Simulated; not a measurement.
**Run report: BiF3, single-point calculation**

BiF3 (Fm-3m, 4 atoms in the cell), computed with DFT PBE, scalar-relativistic, plane waves, PAW, no spin polarisation.

The structure derives from an entry of the Crystallography Open Database. It belongs to a series of runs on one base structure; here: as before, with the keys of group occ set back to the reference's. Figures and captions count atoms from 1; the log counts them from 0 in places.

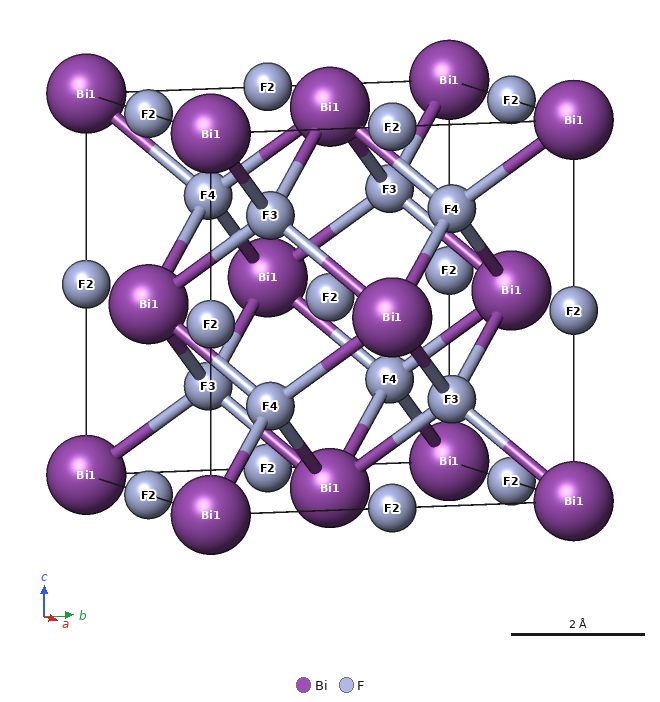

Figure 1. The structure as given in the input (ball-and-stick view of the cell 4 times as large as that of the calculation, set on its symmetry axes, seen slightly off an axis; atoms are numbered from 1 in the order of the input).

### Input file
```yaml
crystal:
  lattice:
    - [0.0, 2.89265, 2.89265]
    - [2.89265, 0.0, 2.89265]
    - [2.89265, 2.89265, 0.0]
  atoms:
    - { symbol: Bi, position: [0.0, 0.0, 0.0] }
    - { symbol: F, position: [0.5, 0.5, 0.5] }
    - { symbol: F, position: [0.25, 0.25, 0.25] }
    - { symbol: F, position: [0.75, 0.75, 0.75] }
  symmetry: { detect: false }
basis:
  ecutwfc: "46 Ry"
kpoints:
  mp_grid: { grid: [2, 2, 2] }
hamiltonian:
  xc: pbe
scf:
  occupations: { method: gaussian, width: 0.1 }
  max_iter: 56
output:
  forces: true
  stress: true
  eigenvalues: true
accuracy: medium
```

Run on 1 thread of an x86-64 CPU, shared host.

Launched with:
```bash
dft run input.yaml --threads 1 --pin off --max-ram 1331MiB --backend cpu --events-out ev --progress --plain --runs-dir out
```

### Log
```
Engine: dft, x86_64-unknown-linux-gnu
Pseudopotentials: kind: paw
Pseudopotential: Bi, paw, valence charge 15, recommended cutoff 420 eV (normal), Bi.paw
Pseudopotential: F, paw, valence charge 7, recommended cutoff 420 eV (normal), F.paw
Functional definition: PBE
  parameter kappa = 0.804
  parameter beta = 0.06672455060314922
  exchange = pbe_x(kappa = kappa, mu = beta*pi^2/3)
  correlation = pbe_c(beta = beta)
Crystal: 4 atoms, lattice volume = 48.408 Å³
Basis set: ecut = 625.861883657724 eV, 1759 PW (Γ), exchange–correlation on 72×72×72 points (8 copies of the dense FFT grid, shifted against one another)
Bands: 22, of which v1, the nominal top of the filled ones, is band 18 counted from 1 (17 counted from 0)
Symmetry: 1 space group operations
k-points: 8
Non-local potential: Bi, projectors of the file, l = 0: 2, l = 1: 2, l = 2: 2, l = 3: 2
Non-local potential: F, projectors of the file, l = 0: 2, l = 1: 2, l = 2: 1
PAW form: soft (Blöchl's): semilocal exchange-correlation on the pseudo side does not see the compensation charge
PAW one-centre angular grid: Bi, 590 points (default); XC on 64 Gauss nodes
PAW one-centre angular grid: F, 110 points (default); XC on 64 Gauss nodes
Initial density: superposition of atomic densities (neutral atoms: chi_scale 0, normalization atom), corrected by the library's trained network
Initial wavefunctions: pseudopotential atomic-orbital guess
Functional: x = pbe(κ = 0.804, μ = 0.2195149727645171), c = pbe(β = 0.06672455060314922)
SCF iter   1: F=—  HF=-14822.011307 eV  |F-HF|=—  |Δ(HF+E_count)|=         —  Δρ=1.50e-3  dr2=1.39e-3  ethr=1.77e-3  ⟨swp⟩=5.8  Hψ=808  notcnv=0
preconditioner: auto → none  [insulator: Δε(μ)=4.762 eV  Ē_g=18.973 eV  σ=0.100 eV  W_gap=1.00  n_scr=14 (ndim 8)  ℏωp=32.0 eV  f_vac=0.000  D(μ)=0.00/eV (n_scr^D=0)  ε∞_Penn≈3.8]
SCF iter   2: F=—  HF=-14822.011799 eV  |F-HF|=—  |Δ(HF+E_count)|=   4.91e-4  Δρ=7.14e-4  dr2=2.53e-4  ethr=3.86e-6  ⟨swp⟩=2.6  Hψ=398  notcnv=0
SCF iter   3: F=—  HF=-14822.011930 eV  |F-HF|=—  |Δ(HF+E_count)|=   1.32e-4  Δρ=1.59e-4  dr2=7.05e-6  ethr=7.03e-7  ⟨swp⟩=2.0  Hψ=256  notcnv=0
SCF iter   4: F=—  HF=-14822.011945 eV  |F-HF|=—  |Δ(HF+E_count)|=   1.46e-5  Δρ=4.28e-5  dr2=2.28e-7  ethr=1.96e-8  ⟨swp⟩=2.0  Hψ=315  notcnv=0
iter 5 did not close the SCF: its close was put off for the readings that it lacked (scf_convergence_deferred on its scf_iter line)
SCF iter   5: F=-14822.011945 eV  HF=-14822.011945 eV  |F-HF|=2.96e-9  |Δ(HF+E_count)|=   2.37e-7  Δρ=7.59e-6  dr2=2.12e-8  ethr=6.33e-10  ⟨swp⟩=2.0  Hψ=301  notcnv=0
SCF iter   6: F=-14822.011945 eV  HF=-14822.011945 eV  |F-HF|=3.18e-9  |Δ(HF+E_count)|=   1.34e-8  Δρ=2.90e-6  dr2=4.18e-9  ethr=5.88e-11  ⟨swp⟩=3.4  Hψ=718  notcnv=0
SCF 1 converged in 6 iterations: F = -14822.011945 eV  dr2 = 4.18e-9
  greatest PAW one-centre occupation: 0.991 electrons in one spin orbital (limit 2), on the Bi atom at site 0 (counted from 0), in its partial waves of l = 2
```

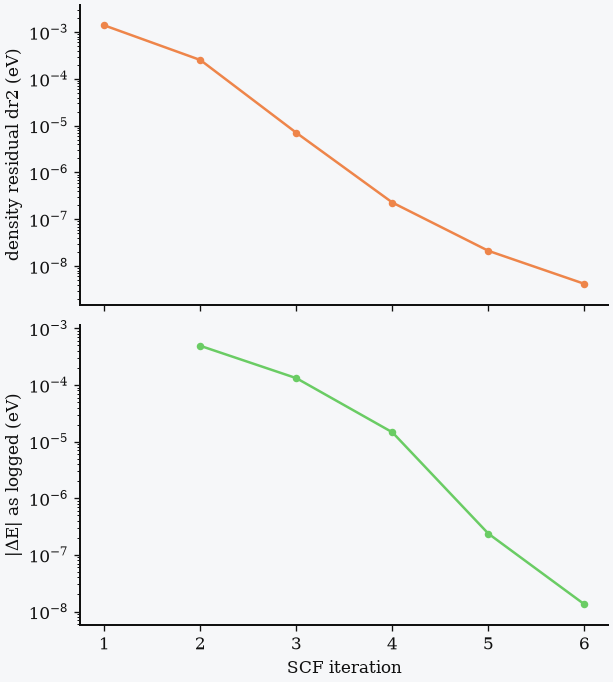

Figure 2. Convergence of the self-consistent field: density residual dr2 and size of the energy change against the SCF iteration. The residual falls at every step.

```
SCF converged after 6 iterations
Free energy (F): -14822.011945 eV
Harris-Foulkes:  -14822.011945 eV  (|F-HF|=3.18e-9)
Internal energy: -14822.011945 eV  (E = F + TS)
E sigma→0 (E₀):  -14822.011945 eV
Fermi energy:    10.550132 eV
--- Per-component energies (eV) ---
  E_band       = -99.799566
  E_kinetic    = 917.707351
  E_local      = -2562.381085  (includes V_loc(G=0)·N_el)
  E_nonlocal   = 785.480950
  E_hartree    = 847.769688
  E_xc         = -392.052389
  E_vxc        = -452.442604  (∫ρ·V_xc dr)
  E_paw        = -11263.475021  (= ΣΔE_a)
  E_vpaw       = -483.704680  (= ΣTr[D̂ρ^β])
  E_aug_tail   = 0.001090  (compensation charges beyond the density's cutoff)
  E_ewald      = -3155.062529
  E_smearing   = -0.000000  (= −TS)
  E_closure    = 0.000000  (closes the sum)
  Σ components = -14822.011945   (vs F -14822.011945, Δ=0.00e0)
--- Forces (eV/Å), atoms counted from 1 ---
  atom   1  Bi     0.00001541     0.00012449    -0.00000155
  atom   2  F     -0.00000016    -0.00000213     0.00000003
  atom   3  F      0.00000135     0.00000923     0.00000004
  atom   4  F      0.00000117     0.00000937    -0.00000028
  max |Σ_I F_I| component: 1.41e-4 eV/Å
--- Stress (GPa, compression-positive) ---
        0.163279       0.000002      -0.000003
        0.000002       0.163283       0.000006
       -0.000003       0.000006       0.163278
  P = ⅓ Tr σ = 0.1633 GPa (1.633 kbar)
--- Band table (eV; the first three rows and the last of 8) ---
  k-point 0: bands = ["-13.8007", "-13.4250", "-13.4250", "-13.4250", "-13.3876", "-13.3876", "-12.7580", "-10.7822", "0.8298", "5.0052", "5.0052", "5.0052", "5.4675", "5.4675", "5.4675", "7.2080", "7.2080", "7.2080", "14.2069", "14.2069", "14.2069", "22.1042"]
  k-point 1: bands = ["-13.9678", "-13.4144", "-13.4144", "-13.3779", "-13.3779", "-13.1607", "-12.4891", "-10.9786", "-0.6672", "4.7381", "4.7381", "4.7623", "4.9769", "4.9769", "7.1010", "7.9715", "7.9850", "7.9850", "12.9540", "14.0110", "14.0110", "24.0137"]
  k-point 2: bands = ["-13.9678", "-13.4144", "-13.4144", "-13.3779", "-13.3779", "-13.1607", "-12.4891", "-10.9786", "-0.6672", "4.7381", "4.7381", "4.7623", "4.9769", "4.9769", "7.1010", "7.9715", "7.9850", "7.9850", "12.9540", "14.0110", "14.0110", "24.0137"]
  k-point 7: bands = ["-13.9678", "-13.4144", "-13.4144", "-13.3779", "-13.3779", "-13.1607", "-12.4891", "-10.9786", "-0.6672", "4.7381", "4.7381", "4.7623", "4.9769", "4.9769", "7.1010", "7.9715", "7.9850", "7.9850", "12.9540", "14.0110", "14.0110", "24.0137"]
```

### Key numbers

| quantity | value |
| --- | --- |
| outcome | converged |
| space group (tolerance 0.01 Å) | Fm-3m (225) |
| electrons treated | 36 |
| free energy | −14822.0119 eV |
| Fermi energy | 10.550 eV |
| gap on the k-point mesh | 4.81 eV |
| pressure | 0.16 GPa |
| largest force (length of the vector) | under 0.001 eV/Å |
| wall time | 5.7 s (CPU time 3.5 s; the host was busy) |
| peak memory | 0.33 GiB |

### Notes

The k-point mesh is coarse (a preliminary or cheap run), so energies and forces are approximate. Spin–orbit coupling is left out, which matters for Bi.
